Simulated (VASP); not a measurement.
# SmS: which moments are parallel?

SmS, cubic, space group Fm3̄m (No. 225). Collinear spins, PBE+U in VASP. Arrows show the moments; their direction in space is only a way to draw them. Other atoms are drawn small. Thin lines mark a cell that repeats in the calculation.

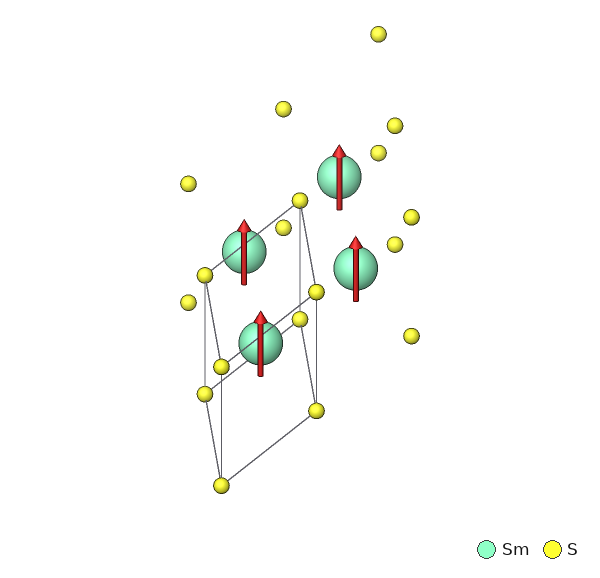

The Sm atoms carry 5.57 μB each, as VASP attributes them to the atoms. The cell that ran holds one such atom, so the moments of all Sm atoms are parallel by construction. One run doesn't tell whether another order has a lower energy.

Measured cost: 20 s on 4 MPI ranks of AMD EPYC 9R45 (Zen 5), shared host (VASP, SCF, PBE+U, spin-polarised, SmS, 2 atoms, k-mesh 8×8×8, cutoff 410 eV).
